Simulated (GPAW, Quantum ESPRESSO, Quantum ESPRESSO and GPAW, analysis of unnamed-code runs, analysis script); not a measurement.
# Do two programs agree on B_Al in AlN (P6_3mc)? (Quantum ESPRESSO and GPAW)

How far apart do two plane-wave programs put the levels and formation energies of B_Al in AlN (P6_3mc)? Both take a cell of 72 host atoms with 1 Al taken out and 1 B put in.

Calculated with Quantum ESPRESSO and GPAW; two programs on one cell.

## (1) Starting point

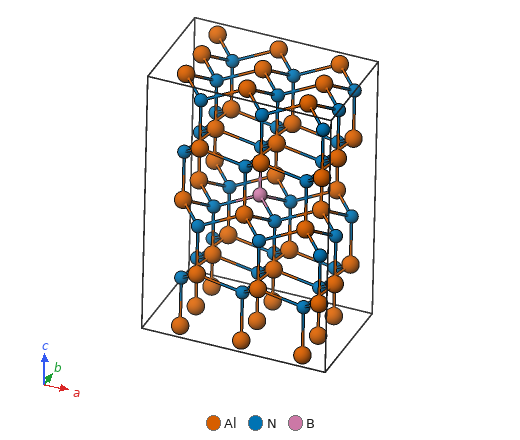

Start, viewed slightly off an axis; aluminium orange, nitrogen blue, boron pink. Some periodic images of atoms are drawn too.

The cell holds 72 atoms: 35 Al, 36 N and 1 B. Cell: a = 9.345 Å, b = 9.345 Å, c = 9.978 Å, α = 90.0°, β = 90.0°, γ = 120.0°. It derives from AlN (space group P6_3mc). Nearest the centre at fractional (0.444, 0.556, 0.500): B34 at 0.00 Å, N11 at 1.89 Å, N43 at 1.89 Å, N35 at 1.89 Å, N40 at 1.90 Å, Al9 at 3.08 Å, Al13 at 3.08 Å, Al41 at 3.08 Å.

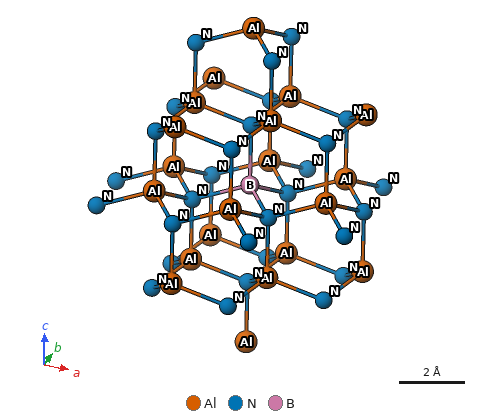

The atoms within 5 Å of the centre.

As a file:

```xyz
72
Lattice="9.3450 0.0000 0.0000 -4.6725 8.0930 0.0000 0.0000 0.0000 9.9778" Properties=species:S:1:pos:R:3 pbc="T T T"
Al    1.5575    0.8992    2.4901
Al    0.0000    1.7984    4.9845
N     1.5575    0.8992    4.3946
N     0.0000    1.7984    1.9002
Al    1.5575    0.8992    7.4790
Al    0.0000    1.7984    9.9734
N     1.5575    0.8992    9.3835
N     0.0000    1.7984    6.8891
Al    0.0000    3.5969    2.4901
Al   -1.5575    4.4961    4.9845
N     0.0000    3.5969    4.3946
N    -1.5575    4.4961    1.9002
Al    0.0000    3.5969    7.4790
Al   -1.5575    4.4961    9.9734
N     0.0000    3.5969    9.3835
N    -1.5575    4.4961    6.8891
Al   -1.5575    6.2945    2.4901
Al   -3.1150    7.1938    4.9845
N    -1.5575    6.2945    4.3946
N    -3.1150    7.1938    1.9002
Al   -1.5575    6.2945    7.4790
Al   -3.1150    7.1938    9.9734
N    -1.5575    6.2945    9.3835
N    -3.1150    7.1938    6.8891
Al    4.6725    0.8992    2.4901
Al    3.1150    1.7984    4.9845
N     4.6725    0.8992    4.3946
N     3.1150    1.7984    1.9002
Al    4.6725    0.8992    7.4790
Al    3.1150    1.7984    9.9734
N     4.6725    0.8992    9.3835
N     3.1150    1.7984    6.8891
Al    3.1150    3.5969    2.4901
B     1.5575    4.4961    4.9845
N     3.1150    3.5969    4.3946
N     1.5575    4.4961    1.9002
Al    3.1150    3.5969    7.4790
Al    1.5575    4.4961    9.9734
N     3.1150    3.5969    9.3835
N     1.5575    4.4961    6.8891
Al    1.5575    6.2945    2.4901
Al    0.0000    7.1938    4.9845
N     1.5575    6.2945    4.3946
N     0.0000    7.1938    1.9002
Al    1.5575    6.2945    7.4790
Al    0.0000    7.1938    9.9734
N     1.5575    6.2945    9.3835
N     0.0000    7.1938    6.8891
Al    7.7875    0.8992    2.4901
Al    6.2300    1.7984    4.9845
N     7.7875    0.8992    4.3946
N     6.2300    1.7984    1.9002
Al    7.7875    0.8992    7.4790
Al    6.2300    1.7984    9.9734
N     7.7875    0.8992    9.3835
N     6.2300    1.7984    6.8891
Al    6.2300    3.5969    2.4901
Al    4.6725    4.4961    4.9845
N     6.2300    3.5969    4.3946
N     4.6725    4.4961    1.9002
Al    6.2300    3.5969    7.4790
Al    4.6725    4.4961    9.9734
N     6.2300    3.5969    9.3835
N     4.6725    4.4961    6.8891
Al    4.6725    6.2945    2.4901
Al    3.1150    7.1938    4.9845
N     4.6725    6.2945    4.3946
N     3.1150    7.1938    1.9002
Al    4.6725    6.2945    7.4790
Al    3.1150    7.1938    9.9734
N     4.6725    6.2945    9.3835
N     3.1150    7.1938    6.8891
```

Screening for the image-charge correction: ε∞ = (4.51, 4.51, 4.73) along x, y and z, ε0 = (8.19, 8.19, 9.69) along x, y and z, from a response run on this crystal (DFPT, PBEsol, ph.x of Quantum ESPRESSO) at that run's own cell.

The cell's shortest repeat is 9.3 Å.

## (2) Quantum ESPRESSO: the charge states

Each charge needs its own total energy at its own relaxed structure. The first state starts from small random displacements of the atoms near the defect, and the others from the structure of a charge already relaxed. A uniform background keeps charged cells neutral.

Method: Quantum ESPRESSO plane-wave DFT, PBEsol, GBRV 1.5 PBEsol potentials. One state in full; the table below says how the others differ.

pw.in

```
&CONTROL
  calculation = 'relax'
  prefix = 'pwscf'
  outdir = './tmp'
  pseudo_dir = './pseudo'
  tprnfor = .true.
  disk_io = 'low'
  nstep = 70
  forc_conv_thr = 0.00097
  etot_conv_thr = 0.0001
/
&SYSTEM
  ibrav = 0
  nat = 72
  ntyp = 3
  ecutwfc = 40
  ecutrho = 324
  nbnd = 149
  occupations = 'fixed'
  nspin = 2
  starting_magnetization(1) = 0.1667
  starting_magnetization(2) = 0.1
  starting_magnetization(3) = 0.1667
  tot_magnetization = 1
  tot_charge = -1
  nosym = .true.
/
&ELECTRONS
  conv_thr = 7d-08
  electron_maxstep = 100
  mixing_beta = 0.3
/
&IONS
  ion_dynamics = 'bfgs'
/
ATOMIC_SPECIES
Al    26.9815 al_pbesol_v1.uspp.F.UPF
N     14.0070 n_pbesol_v1.2.uspp.F.UPF
B     10.8100 b_pbesol_v1.4.uspp.F.UPF
CELL_PARAMETERS angstrom
   9.3449669907   -0.0000000009    0.0000000000
  -4.6724836458    8.0929788935    0.0000000000
   0.0000000000    0.0000000000    9.9778323650
ATOMIC_POSITIONS crystal
Al     0.2223029077    0.1114440585    0.2498307525
Al     0.1164471055    0.2259607568    0.5001176768
[... 6 atom lines left out ...]
Al     0.2278698194    0.4471747806    0.2543784201
Al     0.1167205819    0.5574284127    0.5000955640
N      0.2480036635    0.4578704800    0.4480411210
[... 1 atom line left out ...]
Al     0.2251838927    0.4456998910    0.7433793197
[... 19 atom lines left out ...]
Al     0.5527973290    0.4473357579    0.2544326504
B      0.4448431856    0.5555203735    0.5038789391
N      0.5429575188    0.4575412719    0.4481589769
[... 1 atom line left out ...]
Al     0.5546654717    0.4458172746    0.7434162305
[... 2 atom lines left out ...]
N      0.4449568527    0.5553739319    0.6686292383
Al     0.5525199541    0.7719867783    0.2543975984
[... 1 atom line left out ...]
N      0.5422637291    0.7521653441    0.4480554973
[... 1 atom line left out ...]
Al     0.5544072089    0.7750905009    0.7433726527
[... 26 atom lines left out ...]
N      0.7785312331    0.8886294861    0.6900878144
K_POINTS crystal
1
0.25 0.25 0.25 1.0
```

pp_potential.in

```
&INPUTPP
  prefix = 'pwscf'
  outdir = './tmp'
  filplot = 'potential.dat'
  plot_num = 11
/
&PLOT
  nfile = 1
  filepp(1) = 'potential.dat'
  iflag = 3
  output_format = 6
  fileout = 'potential.cube'
/
```

Launch:

```sh
OMP_NUM_THREADS=1 mpirun -n 8 pw.x -in pw.in > pw.out
OMP_NUM_THREADS=1 mpirun -n 8 pp.x -in pp_potential.in > pp_potential.out
```

The program printed:

```text
[shortened: banners, details of potentials and solvers, and blank lines are left out]
     Message from routine setup:
     the system is metallic, specify occupations
     bravais-lattice index     =            0
     lattice parameter (alat)  =      17.6594  a.u.
     unit-cell volume          =    5092.3587 (a.u.)^3
     number of atoms/cell      =           72
     number of atomic types    =            3
     number of electrons       =       289.00 (up: 145.00, down: 144.00)
     number of Kohn-Sham states=          149
     kinetic-energy cutoff     =      40.0000  Ry
     charge density cutoff     =     324.0000  Ry
     scf convergence threshold =      7.0E-08
     mixing beta               =       0.3000
     number of iterations used =            8  plain     mixing
     energy convergence thresh.=      1.0E-04
     force convergence thresh. =      9.7E-04
     Exchange-correlation= SLA  PW   PSX  PSC
                           (   1   4  10   8   0   0   0)
[...]
k = 0.2500 0.4330 0.2341 ( 21770 PWs)   bands (ev):
    -8.0412  -7.7661  -7.5981  -7.5188  -7.2893  -7.1606  -6.8706  -6.7633
[...]
highest occupied, lowest unoccupied level (ev):    11.1810   11.7376
!    total energy              =    -969.73266808 Ry
     estimated scf accuracy    <          1.8E-10 Ry
[...]
total magnetization       =     1.00 Bohr mag/cell
     absolute magnetization    =     1.06 Bohr mag/cell
     convergence has been achieved in   8 iterations
     Forces acting on atoms (cartesian axes, Ry/au):
     atom    1 type  1   force =    -0.00020119    0.00006261   -0.00000372
[...]
Total force =     0.003594     Total SCF correction =     0.000016
[...]
bfgs converged in  15 scf cycles and  14 bfgs steps
[...]
End of BFGS Geometry Optimization
     Final energy             =    -969.7326680770 Ry
[...]
ATOMIC_POSITIONS (crystal)
Al               0.2229747056        0.1117090624        0.2506278159
[...]
JOB DONE.
```

Run time: 10 min. Hardware: 8 MPI ranks of Arm Neoverse V2, shared host; peak memory 2.4 GiB; 83 min of CPU time.

The runs, on 8 MPI ranks of Arm Neoverse V2, shared host:

| charge | moment held (μB) | k-points | occupations | outcome | force calls | largest force component (eV/Å) | time |
| --- | --- | --- | --- | --- | --- | --- | --- |
| 0 | no spin | one point at (¼, ¼, ¼) | fixed | converged | 12 | 0.015 | 3.6 min |
| −1 | 1 | one point at (¼, ¼, ¼) | fixed | converged | 15 | 0.024 | 10 min |
| +1 | 1 | one point at (¼, ¼, ¼) | fixed | converged | 5 | 0.016 | 3.4 min |

## (3) GPAW: the charge states

Each charge needs its own total energy at its own relaxed structure. GPAW starts from the structures that Quantum ESPRESSO relaxed in the same cell. A uniform background keeps charged cells neutral.

Method: GPAW plane-wave PAW DFT, PBEsol. One state in full; the table below says how the others differ.

run.py

```python
import numpy as np
from ase.io import read, write
from ase.parallel import parprint, world
from gpaw import GPAW, PW
from gpaw import setup_paths
from ase.optimize import BFGS

setup_paths.insert(0, '.')
atoms = read('POSCAR')
magmoms = np.zeros(len(atoms))
magmoms[[33, 42, 10, 34, 39]] = 1 / 5
atoms.set_initial_magnetic_moments(magmoms)
calc = GPAW(mode=PW(550),
            xc='PBEsol',
            kpts=[[0.25, 0.25, 0.25]],
            charge=-1,
            occupations={'name': 'fermi-dirac', 'width': 0.001, 'fixmagmom': True},
            nbands=153,
            convergence={'density': 1e-05, 'forces': 0.001},
            maxiter=150,
            symmetry='off',
            txt='gpaw.txt')
atoms.calc = calc
opt = BFGS(atoms, trajectory='relax.traj', logfile='-')
done = opt.run(fmax=0.025, steps=80)
parprint('Converged:', done)
energy = atoms.get_potential_energy()
forces = atoms.get_forces()
parprint(f'Energy: {energy:.6f} eV, largest force {np.linalg.norm(forces, axis=1).max():.4f} eV/A')
calc.write('gs.gpw')
write('final.xyz', atoms)
parprint('Moments:', atoms.get_magnetic_moments().round(3))
for s in range(calc.get_number_of_spins()):
    parprint('Levels (eV), spin', s, calc.get_eigenvalues(kpt=0, spin=s)[-16:].round(3))
field = calc.get_electrostatic_potential()
if world.rank == 0:
    np.save('potential.npy', field)
field = calc.get_pseudo_density()
if world.rank == 0:
    np.save('density.npy', field)
field = calc.get_pseudo_density(spin=0) - calc.get_pseudo_density(spin=1)
if world.rank == 0:
    np.save('spin.npy', field)
```

POSCAR

```
Al N  Al N  Al N  Al N  Al N  Al N  Al N  Al N  Al B  N  Al N  Al N  Al N  Al N  Al N  Al N  Al N  Al N  Al N 
 1.0000000000000000
     9.3449669903622752   -0.0000000007526565    0.0000000000000000
    -4.6724836453524281    8.0929788937138198    0.0000000000000000
    -0.0000000000000000   -0.0000000000000000    9.9778323648025804
 Al  N   Al  N   Al  N   Al  N   Al  N   Al  N   Al  N   Al  N   Al  B   N   Al  N   Al  N   Al  N   Al  N   Al  N   Al  N   Al  N   Al  N   Al  N  
   2   2   2   2   2   2   2   2   2   2   2   2   2   2   2   2   1   1   2   2   2   2   2   2   2   2   2   2   2   2   2   2   2   2   2   2   2
Direct
  0.2229747055566443  0.1117090624042463  0.2506278158920228
  0.1182233983912792  0.2269772594428807  0.4994313810325920
[... 6 atom lines left out ...]
  0.2280951553368558  0.4478735428158502  0.2552100743279189
[... 1 atom line left out ...]
  0.2476696490454034  0.4592265218760062  0.4488943073581734
[... 1 atom line left out ...]
  0.2249514893243161  0.4461348838479542  0.7443920893876441
[... 19 atom lines left out ...]
  0.5552909665191559  0.4445376239392437  0.2590565235013860
  0.4421205608729400  0.5580342727897603  0.5032052279099556
  0.5342154222320914  0.4657195356429584  0.4507856503369252
[... 1 atom line left out ...]
  0.5540577965423542  0.4461292268447361  0.7418132848679091
[... 2 atom lines left out ...]
  0.4434785969098384  0.5568455820771117  0.6710910460189086
  0.5520184898101064  0.7717705060255632  0.2550676364990759
  0.4420273626222685  0.8807730191273805  0.5010381919653740
  0.5406562829261998  0.7521363553045034  0.4486218855561457
[... 1 atom line left out ...]
  0.5540414648119995  0.7752676606298509  0.7447691415100147
[... 26 atom lines left out ...]
  0.7778670816977001  0.8883710829630684  0.6901256634686509
```

Launch:

```sh
gpaw-setup -f PBEsol Al B N
OMP_NUM_THREADS=1 mpirun -n 8 gpaw python run.py > stdout
```

The program printed:

```text
[shortened: banners, details of potentials and solvers, and blank lines are left out]
Input parameters:
  mode=PW(ecut=550.0),
  charge=-1,
  convergence={'density': 1e-05, 'forces': 0.001},
  kpts=KPoints(kpts=array([[0.25, 0.25, 0.25]])),
  maxiter=150,
  nbands=153,
  occupations=Occupations(name='fermi-dirac', width=0.001, fixmagmom=True),
  symmetry=Symmetry(point_group=False, time_reversal=False),
  xc=XC(name='PBEsol')
Atoms  # Å, Bohr magnetons
|    | symbol |         x |        y |        z |    initial magnetic moments |
|  0 |     Al |  1.561732 | 0.904059 | 2.500722 | ( 0.0000,  0.0000,  0.0000) |
[... left out ...]
Unit cell  # Å
| periodic |         x |         y |        z |  lengths |     angles |
|      yes |  9.344967 | -0.000000 | 0.000000 | 9.344967 |  90.000000 |
|      yes | -4.672484 |  8.092979 | 0.000000 | 9.344967 |  90.000000 |
|      yes | -0.000000 | -0.000000 | 9.977832 | 9.977832 | 120.000001 |
Number of symmetries: 1
[...]
Gap: 0.586 eV
[... left out ...]
Forces  # eV/Ang
|        x |        y |        z |
[... left out ...]
SCF iterations
|iter     | |      energy | eigst |  dens |force |  magmom |
[... left out ...]
Converged in 8 steps
[...]
Energy contributions relative to reference atoms: (reference = -284455.251016)
Energy contributions:
  Kinetic:         534.960156
  Coulomb:        -436.710399
  Zero:             -1.800571
  External:          0.000000
  Xc:             -638.449423
  Entropy:          -0.000000
[...]
Free energy:    -542.000237
  Extrapolated:   -542.000237
[...]
Total magnetic moment: (0.000000, 0.000000, 0.999999)
Local magnetic moments
|        x |        y |         z |
| 0.000000 | 0.000000 |  0.002904 |  # Al   0
[... left out ...]
Fermi levels: 10.514, 9.460
[...]
| band index |      eig [eV] | occ [0-1] |      eig [eV] | occ [0-1] |
|          0 |        -9.030 |     1.000 |        -9.009 |     1.000 |
[... left out ...]
Gap: 0.584 eV
[... left out ...]
Forces  # eV/Ang
|        x |        y |        z |
| -0.00136 |  0.00319 | -0.00223 |  # Al   0
[key lines of the parts left out:]
dipole moment: (-1.037843, -4.683639, 107.481931)  # |e|*Ang
```

The runs, on 8 MPI ranks of Arm Neoverse V2, shared host:

| charge | moment held (μB) | k-points | occupations | outcome | force calls | largest force component (eV/Å) |
| --- | --- | --- | --- | --- | --- | --- |
| 0 | no spin | one point at (¼, ¼, ¼) | 0.001 eV wide | converged | 3 | 0.011 |
| −1 | 1 | one point at (¼, ¼, ¼) | 0.001 eV wide | converged | 17 | 0.019 |
| +1 | 1 | one point at (¼, ¼, ¼) | 0.001 eV wide | converged | 3 | 0.014 |

## (4) Corrections

A charged cell interacts with its periodic copies and the background. The energy of a point charge, screened by the host's static dielectric constant, removes the leading part. The potential at far atoms (Gaussian weight of 0.7 Å), less the host's and less the model's, gives a shift, which enters times the charge. Each program has its own host run, band edges and elemental references.

Quantum ESPRESSO, by state, in eV:

| charge | moment (μB) | energy over the host, electrons at the valence top | point-charge term | shift at far sites | its spread | correction |
| --- | --- | --- | --- | --- | --- | --- |
| 0 | 0 | 6.311 | 0.000 | -0.035 | 0.044 | 0.000 |
| −1 | 1 | 10.976 | 0.261 | 0.024 | 0.083 | 0.237 |
| +1 | 1 | 6.598 | 0.261 | -0.128 | 0.058 | 0.133 |

GPAW, by state, in eV:

| charge | moment (μB) | energy over the host, electrons at the valence top | point-charge term | shift at far sites | its spread | correction |
| --- | --- | --- | --- | --- | --- | --- |
| 0 | 0 | -0.970 | 0.000 | -0.024 | 0.047 | 0.000 |
| −1 | 1 | 3.675 | 0.261 | 0.042 | 0.074 | 0.219 |
| +1 | 1 | -0.699 | 0.261 | -0.115 | 0.060 | 0.145 |

## (5) Side by side

Gap and levels in eV, each from its own valence top; in brackets without the correction:

| program | gap | (+1/0) | (0/−1) |
| --- | --- | --- | --- |
| Quantum ESPRESSO | 4.075 | -0.420 (-0.286) | 4.902 (4.665) |
| GPAW | 4.046 | -0.417 (-0.271) | 4.865 (4.646) |

Formation energies in eV, Fermi level at the valence top, the exchanged atoms taken from or given to their elements:

| charge | Quantum ESPRESSO | GPAW | difference |
| --- | --- | --- | --- |
| +1 | 2.547 | 2.439 | -0.108 |
| 0 | 2.127 | 2.022 | -0.105 |
| −1 | 7.029 | 6.887 | -0.142 |

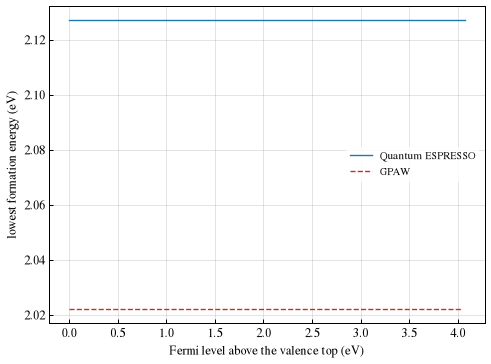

Lowest formation energy against the Fermi level, by program.

## (6) What came out

```json
{"difference in the gap": "0.029 eV", "largest difference in a level": "0.037 eV", "largest difference in a formation energy": "0.142 eV"}
```

**Reading.** The corrected levels differ by at most 0.037 eV, at (0/−1), the gaps by 0.029 eV and the formation energies by 0.142 eV. Quantum ESPRESSO gives no stable level inside the gap between charges −1 and +1 (the lowest state changes at (+1/0) -0.42 and (0/−1) 4.90 eV), in a gap of 4.08 eV. GPAW gives no stable level inside the gap between charges −1 and +1 (the lowest state changes at (+1/0) -0.42 and (0/−1) 4.86 eV), in a gap of 4.05 eV. From the first structures the second relaxations gained at most 0.010 eV. The remarks that follow take the numbers of Quantum ESPRESSO. Of the steps between neighbouring charges, (+1/0) (-0.42 eV) and (0/−1) (4.90 eV) lie outside the gap. Where such a step puts a carrier into a host band, it costs more at these k-points than at the band edge (no band-filling term is applied), and its value means little; where the carrier stays bound, the too small gap or a large relaxation puts the step outside. At charge +1 the farther half of the atoms holds 45 % of the site moments, so the unpaired carrier is spread over the cell. At this k-point the host supercell misses the unit cell's energy on a dense mesh by 0.016 eV an atom, so the levels may move on a mesh. At charge +1 the lowest empty level stands within 0.1 eV of the host's valence top or under it, so that hole isn't clearly bound. Under N-rich conditions the lowest formation energy of the charges run is negative for Fermi levels from 0.00 to 4.08 eV. The foreign element is taken from its own standard phase; compounds that it forms with the host's elements would lower its chemical potential, for oxides and fluorides by several eV, and raise these energies as much. Where the chemical potentials rest on the N2 molecule, as in the limit rich in that element, it is taken at 0 K, with no correction of the binding and no zero-point energy. Core time for the states listed: 2.3 h with Quantum ESPRESSO, the first from displaced ideal sites and the others chained to it, on shared hosts. Agreement tests the programs, not the model: both share the functional, the cell, the sampling and the correction. Limits: one k-point off the zone centre stands for the whole zone; PBEsol makes the gap too small and tends to spread out bound carriers.

[Logs are printed without paths, hosts, clocks, repeated set-up lines and the standing remarks that a program may print on its own settings, such as how far it seeks lower states.]

[Hosts, paths, dates, database ids (printed as entryN), source tags and the programs' standing remarks are cut or masked in the printed files.]

[Where a table of states has a column of steps, it counts the stored structures, which are thinned; the runs took as many ionic steps or more.]

[For some hosts the program warned that the k-mesh of the response run may be too coarse for force constants and the static dielectric constant; such warnings are not shown here.]

[This study's Quantum ESPRESSO runs used version 7.5.]
